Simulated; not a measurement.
# Collinear magnetic orders of GdCl3

Aim: find out whether GdCl3 carries moments, and which collinear order costs least.

Calculated with an electronic-structure code; PBEsol with U = 6 eV on Gd f; plane-wave spin-polarised DFT, collinear, default PAW files, self-consistent single point.

**1. Starting point**

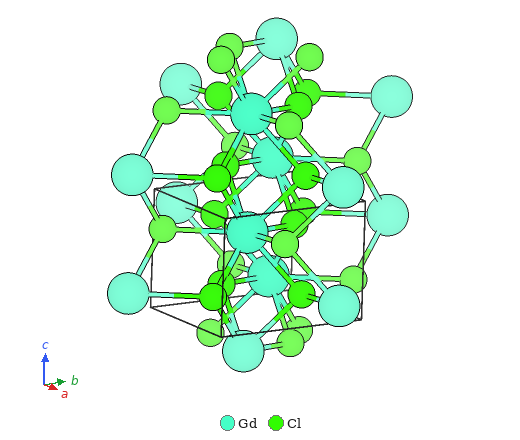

The cell as given, slightly off an axis (gadolinium teal, chlorine green). 1×1×2 cells are drawn. Some periodic images of atoms are drawn too.

As a file:

```cif
data_structure
_symmetry_space_group_name_H-M 'P 1'
_symmetry_Int_Tables_number 1
_cell_length_a 7.3630
_cell_length_b 7.3630
_cell_length_c 4.1050
_cell_angle_alpha 90.000
_cell_angle_beta 90.000
_cell_angle_gamma 120.000
_cell_volume 192.73
loop_
_atom_site_label
_atom_site_type_symbol
_atom_site_fract_x
_atom_site_fract_y
_atom_site_fract_z
_atom_site_occupancy
Gd1 Gd 0.33333 0.66667 0.25000 1
Gd2 Gd 0.66667 0.33333 0.75000 1
Cl3 Cl 0.39000 0.30270 0.25000 1
Cl4 Cl 0.08730 0.39000 0.75000 1
Cl5 Cl 0.69730 0.08730 0.25000 1
Cl6 Cl 0.61000 0.69730 0.75000 1
Cl7 Cl 0.91270 0.61000 0.25000 1
Cl8 Cl 0.30270 0.91270 0.75000 1
```

**2. Run 1 (ferro ++)**

The density is converged from the given moments; the state reached depends on that start.

All moments start parallel, the simplest order.

Contents of input.yaml:

```yaml
crystal:
  lattice:
    - [7.363, 0.0, 0.0]
    - [-3.6815, 6.3765450481, 0.0]
    - [0.0, 0.0, 4.105]
  atoms:
    - { symbol: Gd, position: [0.3333333333, 0.6666666667, 0.25], spin: 7.0 }
    - { symbol: Gd, position: [0.6666666667, 0.3333333333, 0.75], spin: 7.0 }
    - { symbol: Cl, position: [0.39, 0.3027, 0.25] }
    - { symbol: Cl, position: [0.0873, 0.39, 0.75] }
    - { symbol: Cl, position: [0.6973, 0.0873, 0.25] }
    - { symbol: Cl, position: [0.61, 0.6973, 0.75] }
    - { symbol: Cl, position: [0.9127, 0.61, 0.25] }
    - { symbol: Cl, position: [0.3027, 0.9127, 0.75] }
magnetization:
  spin_polarized: true
kpoints:
  mp_grid: { grid: [4, 4, 8] }
hamiltonian:
  xc: pbesol
  hubbard: { sites: [{ species: Gd, l: f, u_eff: 6.0 }] }
scf:
  occupations: { method: fermi_dirac, width: 0.1 }
  lower_state_search: "off"
checkpoint:
  write: ground.run
  compress: false
  write_wavefunctions: false
  write_every: 100000
```

Launch:

```console
$ dft run input.yaml --threads 4 --pin off --max-ram 15360MiB --backend cpu --events-out ev --progress --plain --runs-dir out
```

Numbers of over 12 decimals in the logs are rounded to 6 here.

What it wrote:

```text
Gd: projections on atomic orbitals take those of the free atom [Kr 4d10] 4f7 5s2 5p6 5d1 6s2, of charge +0.00 (hamiltonian.pseudopotentials.projection_atoms); the dataset's partial waves leave at most 2.5e-4 of an orbital's norm unspanned inside its sphere
Cl: projections on atomic orbitals take those of the free atom [Ne] 3s2 3p5, of charge +0.00 (hamiltonian.pseudopotentials.projection_atoms); the dataset's partial waves leave at most 2.1e-7 of an orbital's norm unspanned inside its sphere
Engine: dft, aarch64-unknown-linux-gnu
Pseudopotentials: kind: paw
Pseudopotential: Gd, paw, valence charge 18, recommended cutoff 420 eV (normal), Gd.paw
Pseudopotential: Cl, paw, valence charge 7, recommended cutoff 420 eV (normal), Cl.paw
Functional definition: PBEsol
  exchange = pbesol_x
  correlation = pbesol_c
Crystal: 8 atoms, lattice volume = 192.732 Å³
Basis set: ecut = 420 eV, 3781 PW (Γ)
Bands: 56, of which v1, the nominal top of the filled ones, is band 39 counted from 1 (38 counted from 0)
Symmetry: 12 space group operations
Space group: P63/m (ITA 176), of the structure as read, at distance tolerance 5.8e-5 Å
Magnetic group: BNS 176.143 (UNI 1373), of the structure as read, at distance tolerance 5.8e-5 Å
k-points: 20 of 128
Non-local potential: Gd, projectors of the file, l = 0: 3, l = 1: 2, l = 2: 2, l = 3: 3
Non-local potential: Cl, projectors of the file, l = 0: 2, l = 1: 2, l = 2: 2
PAW form: soft (Blöchl's): semilocal exchange-correlation on the pseudo side does not see the compensation charge
PAW frozen core: Gd, regenerated for the run's functional, and the local potential with it (the file was generated under x = pbe(κ = 0.804, μ = 0.219515), c = pbe(β = 0.066725))
PAW frozen core: Cl, regenerated for the run's functional, and the local potential with it (the file was generated under x = pbe(κ = 0.804, μ = 0.219515), c = pbe(β = 0.066725))
PAW one-centre angular grid: Gd, 590 points (default); XC on 64 Gauss nodes
PAW one-centre angular grid: Cl, 110 points (default); XC on 64 Gauss nodes
Initial density: superposition of atomic densities (chi_scale 0.1, normalization cell, long waves kept (reshape's long-wave potential 0.09 eV rms))
Starting moments: Σ|m| = 14 μB on 2 of 8 sites
Initial wavefunctions: pseudopotential atomic-orbital guess
Functional: x = pbesol(κ = 0.804, μ = 0.123457), c = pbesol(β = 0.046)
SCF iter   1: F=—  HF=-24851.323871 eV  |F-HF|=—  |Δ(HF+E_count)|=         —  Δρ=4.47e-1 (↑1.78e-1 ↓4.47e-1)  dr2=1.00e3  dr2_m=3.97e1  M=2.751 μB ∫|m|=2.756 μB  β_m=0.30  ethr=3.10e-3  ⟨swp⟩=7.5  Hψ=8663  notcnv=0
preconditioner: auto → Kerker (q_TF=auto, 2.346 Å⁻¹)  [metal: Δε(μ)=0.003 eV  Ē_g=9.736 eV  σ=0.100 eV  W_gap=0.01  n_scr=44 (ndim 8)  ℏωp=22.1 eV  f_vac=0.077  D(μ)=12.78/eV (n_scr^D=130)]
spin=Collinear: Kerker preconditioning applied to the charge; magnetization (m = ρ↑ − ρ↓) channel mixes plain (no charge-response kernel on spin).
SCF iter   2: F=—  HF=-24961.230132 eV  |F-HF|=—  |Δ(HF+E_count)|=    1.10e2  Δρ=5.03e-1 (↑5.03e-1 ↓2.84e-1)  dr2=1.05e3  dr2_m=2.41e1  M=3.987 μB ∫|m|=3.987 μB  β_m=0.30  ethr=3.10e-3  ⟨swp⟩=15.4  Hψ=13262  notcnv=0  defer=290
SCF iter   3: F=—  HF=-24832.920374 eV  |F-HF|=—  |Δ(HF+E_count)|=    1.28e2  Δρ=2.60e-1 (↑1.73e-1 ↓2.60e-1)  dr2=1.31e1  dr2_m=8.22e1  M=14.000 μB ∫|m|=14.358 μB  β_m=1.00  ethr=3.10e-3  ⟨swp⟩=8.1  Hψ=9876  notcnv=0  defer=78
SCF iter   4: F=—  HF=-24813.612130 eV  |F-HF|=—  |Δ(HF+E_count)|=    1.93e1  Δρ=4.88e-2 (↑1.28e-2 ↓4.88e-2)  dr2=4.63e0  dr2_m=9.30e-1  M=14.000 μB ∫|m|=14.520 μB  β_m=1.00  ethr=3.10e-3  ⟨swp⟩=5.3  Hψ=7283  notcnv=0  defer=197
SCF iter   5: F=—  HF=-24826.722038 eV  |F-HF|=—  |Δ(HF+E_count)|=    1.31e1  Δρ=1.23e-2 (↑1.23e-2 ↓1.22e-2)  dr2=1.48e0  dr2_m=1.39e-2  M=13.947 μB ∫|m|=14.048 μB  β_m=0.30  ethr=3.10e-3  ⟨swp⟩=4.6  Hψ=6782  notcnv=0  defer=102
Mixer restart at iter 5: flushing history
spin-set hold released at iteration 5 (site moments contracting): the magnetisation degrees of freedom join the quasi-Newton model from the next iteration; the mixer history was flushed
SCF iter   6: F=—  HF=-24832.535231 eV  |F-HF|=—  |Δ(HF+E_count)|=    5.81e0  Δρ=6.05e-3 (↑3.19e-3 ↓6.05e-3)  dr2=3.07e-1  dr2_m=1.03e-2  M=14.000 μB ∫|m|=14.357 μB  β_m=0.58  ethr=1.90e-3  ⟨swp⟩=3.8  Hψ=4999  notcnv=0  defer=105
SCF iter   7: F=—  HF=-24839.349214 eV  |F-HF|=—  |Δ(HF+E_count)|=    6.81e0  Δρ=1.05e-2 (↑7.10e-3 ↓1.05e-2)  dr2=6.41e-1  dr2_m=7.18e-3  M=14.000 μB ∫|m|=14.350 μB  β_m=0.53  ethr=3.93e-4  ⟨swp⟩=3.8  Hψ=5258  notcnv=0  defer=105
SCF iter   8: F=—  HF=-24838.811545 eV  |F-HF|=—  |Δ(HF+E_count)|=   5.38e-1  Δρ=6.00e-3 (↑1.71e-3 ↓6.00e-3)  dr2=1.42e-1  dr2_m=2.02e-2  M=14.000 μB ∫|m|=14.346 μB  β_m=0.65  ethr=3.93e-4  ⟨swp⟩=4.5  Hψ=5735  notcnv=0  defer=102
SCF iter   9: F=—  HF=-24838.797279 eV  |F-HF|=—  |Δ(HF+E_count)|=   1.43e-2  Δρ=3.00e-3 (↑1.38e-3 ↓3.00e-3)  dr2=7.54e-2  dr2_m=5.96e-3  M=14.000 μB ∫|m|=14.338 μB  β_m=0.82  ethr=1.82e-4  ⟨swp⟩=2.4  Hψ=3156  notcnv=0  defer=100
SCF iter  10: F=—  HF=-24838.796971 eV  |F-HF|=—  |Δ(HF+E_count)|=   3.08e-4  Δρ=7.34e-4 (↑7.34e-4 ↓6.49e-4)  dr2=1.81e-2  dr2_m=2.93e-4  M=14.000 μB ∫|m|=14.328 μB  β_m=0.91  ethr=9.66e-5  ⟨swp⟩=2.9  Hψ=4263  notcnv=0  defer=100
SCF iter  11: F=—  HF=-24838.800937 eV  |F-HF|=—  |Δ(HF+E_count)|=   3.97e-3  Δρ=6.40e-4 (↑2.37e-4 ↓6.40e-4)  dr2=1.97e-3  dr2_m=1.23e-4  M=14.000 μB ∫|m|=14.323 μB  β_m=0.96  ethr=2.32e-5  ⟨swp⟩=2.0  Hψ=2963  notcnv=0  defer=100
SCF iter  12: F=—  HF=-24838.802552 eV  |F-HF|=—  |Δ(HF+E_count)|=   1.62e-3  Δρ=4.74e-4 (↑7.35e-5 ↓4.74e-4)  dr2=6.79e-4  dr2_m=8.93e-5  M=14.000 μB ∫|m|=14.323 μB  β_m=0.98  ethr=2.53e-6  ⟨swp⟩=2.0  Hψ=2891  notcnv=0  defer=100
SCF iter  13: F=—  HF=-24838.802546 eV  |F-HF|=—  |Δ(HF+E_count)|=   5.86e-6  Δρ=1.58e-4 (↑3.49e-5 ↓1.58e-4)  dr2=1.01e-4  dr2_m=1.14e-5  M=14.000 μB ∫|m|=14.324 μB  β_m=0.99  ethr=8.71e-7  ⟨swp⟩=2.4  Hψ=3594  notcnv=0  defer=100
SCF iter  14: F=—  HF=-24838.802563 eV  |F-HF|=—  |Δ(HF+E_count)|=   1.69e-5  Δρ=1.25e-5 (↑1.25e-5 ↓1.21e-5)  dr2=7.76e-7  dr2_m=8.42e-8  M=14.000 μB ∫|m|=14.325 μB  β_m=0.99  ethr=1.30e-7  ⟨swp⟩=2.0  Hψ=3671  notcnv=0  defer=100
SCF iter  15: F=—  HF=-24838.802327 eV  |F-HF|=—  |Δ(HF+E_count)|=   2.37e-4  Δρ=3.36e-6 (↑3.10e-6 ↓3.36e-6)  dr2=8.72e-8  dr2_m=2.87e-10  M=14.000 μB ∫|m|=14.325 μB  β_m=1.00  ethr=1.28e-10  ⟨swp⟩=10.8  Hψ=11837  notcnv=0
SCF iter  16: F=-24838.802327 eV  HF=-24838.802327 eV  |F-HF|=3.47e-9  |Δ(HF+E_count)|=   2.09e-7  Δρ=1.23e-6 (↑1.23e-6 ↓8.50e-7)  dr2=1.34e-8  dr2_m=3.35e-10  M=14.000 μB ∫|m|=14.325 μB  ethr=1.12e-10  ⟨swp⟩=1.0  Hψ=6098  notcnv=0
SCF 1 converged in 16 iterations: F = -24838.802327 eV  dr2 = 1.34e-8
  greatest PAW one-centre occupation: 0.998 electrons in one spin orbital (limit 2), on the Gd atom at site 1 (counted from 0), in its partial waves of l = 0
SCF converged after 16 iterations
Magnetization: 14.0000 μB (46.0000 up, 32.0000 down)
Absolute magnetization: 14.3255 μB (∫|ρ↑−ρ↓|, with the PAW one-centre terms)
Spin contamination: 0.0192 ħ² per cell (⟨S²⟩ above its minimum at these occupations)
Per-site moments (μB) at R_I (Å): [(6.988948, 1.163361), (6.988948, 1.163361), (-0.023721, 1.163361), (-0.023721, 1.163361), (-0.023721, 1.163361), (-0.023721, 1.163361), (-0.023721, 1.163361), (-0.023721, 1.163361)]
Free energy (F): -24838.802327 eV
Harris-Foulkes:  -24838.802327 eV  (|F-HF|=3.47e-9)
Internal energy: -24838.802327 eV  (E = F + TS)
E sigma→0 (E₀):  -24838.802327 eV
Fermi energy:    7.259663 eV
--- Per-component energies (eV) ---
  E_band       = -320.353462
  E_kinetic    = 1770.545827
  E_local      = -7085.713000  (includes V_loc(G=0)·N_el)
  E_nonlocal   = 753.062952
  E_hartree    = 2855.446597
  E_xc         = -1101.220864
  E_vxc        = -1235.786138  (∫ρ·V_xc dr)
  E_hubbard    = 0.220601  (on-site DFT+U / exact-exchange correction)
  E_vhub       = -41.753763  (the Hubbard potential's part of the band-sum identity)
  E_paw        = -16542.017137  (= ΣΔE_a)
  E_vpaw       = -191.612129  (= ΣTr[D̂ρ^β])
  E_aug_tail   = 0.000561  (compensation charges beyond the density's cutoff)
  E_ewald      = -5490.920800
  E_core_change = 1.792934  (= ΣΔE_core)
  E_smearing   = -0.000000  (= −TS)
  E_closure    = -0.000000  (closes the sum)
  Σ components = -24838.802327   (vs F -24838.802327, Δ=0.00e0)
Occupation matrices written to <dir>
```

Run time: 18 s. Hardware: 4 threads of Arm Neoverse V1, shared host; peak memory 0.82 GiB; 61 s of CPU time.

Site moment by atom:

```tsv
atom	site moment (μB)
Gd1	6.99
Gd2	6.99
Cl3	-0.02
Cl4	-0.02
Cl5	-0.02
Cl6	-0.02
Cl7	-0.02
Cl8	-0.02
```

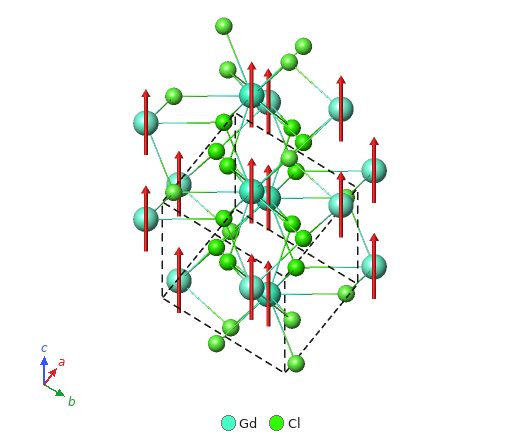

Site moment as arrows, the longest 6.99 μB. Up and down stand for the sign. Arrows give size and sign along the axis of quantisation, drawn up and down the page. 1×1×2 cells are drawn. Some periodic images of atoms are drawn too.

The run ends ferromagnetic, with moments up to 6.99 μB.

**3. Start 2: antiferro q=(0,0,1/2) +−+−**

Wavevectors q are in fractions of the reciprocal vectors of the first cell as typed.

Now an order with opposed moments, at the same cutoff and smearing.

The cell is doubled to 16 atoms to hold this order.

input.yaml, the sections that differ from step 2:

```yaml
crystal:
  lattice:
    - [7.363, 0.0, 0.0]
    - [-3.6815, 6.3765450481, 0.0]
    - [0.0, 0.0, 8.21]
  atoms:
    - { symbol: Gd, position: [0.3333333333, 0.6666666667, 0.125], spin: 7.0 }
    - { symbol: Gd, position: [0.3333333333, 0.6666666667, 0.625], spin: -7.0 }
    - { symbol: Gd, position: [0.6666666667, 0.3333333333, 0.375], spin: 7.0 }
    - { symbol: Gd, position: [0.6666666667, 0.3333333333, 0.875], spin: -7.0 }
    - { symbol: Cl, position: [0.39, 0.3027, 0.125] }
    - { symbol: Cl, position: [0.39, 0.3027, 0.625] }
    - { symbol: Cl, position: [0.0873, 0.39, 0.375] }
    - { symbol: Cl, position: [0.0873, 0.39, 0.875] }
    - { symbol: Cl, position: [0.6973, 0.0873, 0.125] }
    - { symbol: Cl, position: [0.6973, 0.0873, 0.625] }
    - { symbol: Cl, position: [0.61, 0.6973, 0.375] }
    - { symbol: Cl, position: [0.61, 0.6973, 0.875] }
    - { symbol: Cl, position: [0.9127, 0.61, 0.125] }
    - { symbol: Cl, position: [0.9127, 0.61, 0.625] }
    - { symbol: Cl, position: [0.3027, 0.9127, 0.375] }
    - { symbol: Cl, position: [0.3027, 0.9127, 0.875] }
kpoints:
  mp_grid: { grid: [4, 4, 4] }
# magnetization, hamiltonian, scf, checkpoint: as in step 2
```

What it wrote:

```text
[...]
Crystal: 16 atoms, lattice volume = 385.464 Å³
Basis set: ecut = 420 eV, 7575 PW (Γ)
Bands: 111, of which v1, the nominal top of the filled ones, is band 78 counted from 1 (77 counted from 0)
Symmetry: 6 space group operations
[...]
k-points: 14 of 64
[...]
Starting moments: Σ|m| = 28 μB on 4 of 16 sites
Starting magnetic order: antiferromagnet; a translation exchanges its spin sublattices: spin-degenerate at every k-point
[...]
SCF iter   1: F=—  HF=-49702.831132 eV  |F-HF|=—  |Δ(HF+E_count)|=         —  Δρ=3.39e-1 (↑3.39e-1 ↓3.39e-1)  dr2=1.99e3  dr2_m=7.82e1  M=0.000 μB ∫|m|=5.589 μB  β_m=0.30  ethr=3.10e-3  ⟨swp⟩=5.4  Hψ=5632  notcnv=0  defer=104
[...]
SCF iter  16: F=-49677.603914 eV  HF=-49677.603914 eV  |F-HF|=1.34e-8  |Δ(HF+E_count)|=   6.86e-7  Δρ=1.34e-6 (↑1.34e-6 ↓1.34e-6)  dr2=4.09e-8  dr2_m=7.92e-10  M=0.000 μB ∫|m|=28.561 μB  ethr=6.41e-11  ⟨swp⟩=15.4  Hψ=8658  notcnv=0
SCF 1 converged in 16 iterations: F = -49677.603914 eV  dr2 = 4.09e-8
[...]
SCF converged after 16 iterations
Magnetization: 0.0000 μB (78.0000 up, 78.0000 down)
Absolute magnetization: 28.5596 μB (∫|ρ↑−ρ↓|, with the PAW one-centre terms)
[...]
Per-site moments (μB) at R_I (Å): [(6.989056, 1.163361), (-6.989056, 1.163361), (6.989056, 1.163361), (-6.989056, 1.163361), (-0.00659801, 1.163361), (0.00659801, 1.163361), (-0.00659801, 1.163361), (0.00659801, 1.163361), (-0.00659801, 1.163361), (0.00659801, 1.163361), (-0.00659801, 1.163361), (0.00659801, 1.163361), (-0.00659801, 1.163361), (0.00659801, 1.163361), (-0.00659801, 1.163361), (0.00659801, 1.163361)]
Free energy (F): -49677.603914 eV
[...]
Internal energy: -49677.603914 eV  (E = F + TS)
E sigma→0 (E₀):  -49677.603914 eV
Fermi energy:    7.289680 eV
[...]
Occupation matrices written to <dir>
```

Run time: 27 s. Hardware: 4 threads; peak memory 1.8 GiB.

Site moment by atom:

```tsv
atom	site moment (μB)
Gd1	6.99
Gd2	-6.99
Gd3	6.99
Gd4	-6.99
Cl5	-0.01
Cl6	0.01
Cl7	-0.01
Cl8	0.01
Cl9	-0.01
Cl10	0.01
Cl11	-0.01
Cl12	0.01
Cl13	-0.01
Cl14	0.01
Cl15	-0.01
Cl16	0.01
```

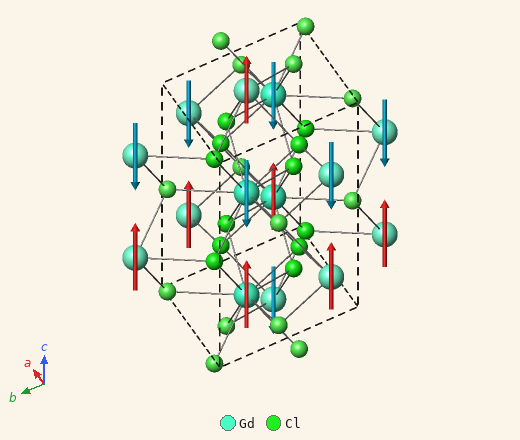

Site moment as arrows, the longest 6.99 μB. Up and down stand for the sign. Arrows give size and sign along the axis of quantisation, drawn up and down the page. The two directions have two colours. Some periodic images of atoms are drawn too.

The run ends antiferromagnetic, with moments up to 6.99 μB.

**4. Start 3: antiferro +−**

The density is converged from the given moments; the state reached depends on that start.

input.yaml, the sections that differ from step 3:

```yaml
crystal:
  lattice:
    - [7.363, 0.0, 0.0]
    - [-3.6815, 6.3765450481, 0.0]
    - [0.0, 0.0, 4.105]
  atoms:
    - { symbol: Gd, position: [0.3333333333, 0.6666666667, 0.25], spin: 7.0 }
    - { symbol: Gd, position: [0.6666666667, 0.3333333333, 0.75], spin: -7.0 }
    - { symbol: Cl, position: [0.39, 0.3027, 0.25] }
    - { symbol: Cl, position: [0.0873, 0.39, 0.75] }
    - { symbol: Cl, position: [0.6973, 0.0873, 0.25] }
    - { symbol: Cl, position: [0.61, 0.6973, 0.75] }
    - { symbol: Cl, position: [0.9127, 0.61, 0.25] }
    - { symbol: Cl, position: [0.3027, 0.9127, 0.75] }
kpoints:
  mp_grid: { grid: [4, 4, 8] }
# magnetization, hamiltonian, scf, checkpoint: as in step 3
```

What it wrote:

```text
[...]
Crystal: 8 atoms, lattice volume = 192.732 Å³
Basis set: ecut = 420 eV, 3781 PW (Γ)
Bands: 56, of which v1, the nominal top of the filled ones, is band 39 counted from 1 (38 counted from 0)
Symmetry: 6 space group operations
[...]
k-points: 20 of 128 (time reversal used)
[...]
Starting moments: Σ|m| = 14 μB on 2 of 8 sites
[...]
Per-site moments (μB) at R_I (Å): [(6.988050, 1.163361), (-6.988050, 1.163361), (0.00764271, 1.163361), (-0.00764276, 1.163361), (0.00764271, 1.163361), (-0.00764276, 1.163361), (0.00764271, 1.163361), (-0.00764276, 1.163361)]
Free energy (F): -24838.800406 eV
[...]
Internal energy: -24838.800406 eV  (E = F + TS)
E sigma→0 (E₀):  -24838.800406 eV
Fermi energy:    7.298882 eV
[...]
Occupation matrices written to <dir>
[key lines of the parts left out:]
SCF converged after 17 iterations
Magnetization: 0.0000 μB (39.0000 up, 39.0000 down)
```

Run time: 25 s. Hardware: 4 threads; peak memory 0.77 GiB.

[end of part 1 of 2]

[Logs and program files are shortened in this print: banners, set-up blocks, solver, clock and traceback lines can be left out without a mark of their own.]

[Logs are printed without paths, hosts, clocks, repeated set-up lines and the standing remarks that a program may print on its own settings, such as how far it seeks lower states.]

[Hosts, paths, dates, database ids (printed as entryN), source tags and the programs' standing remarks are cut or masked in the printed files.]

[Where a cell is said to come from a database of computed structures, the database is the Materials Project.]
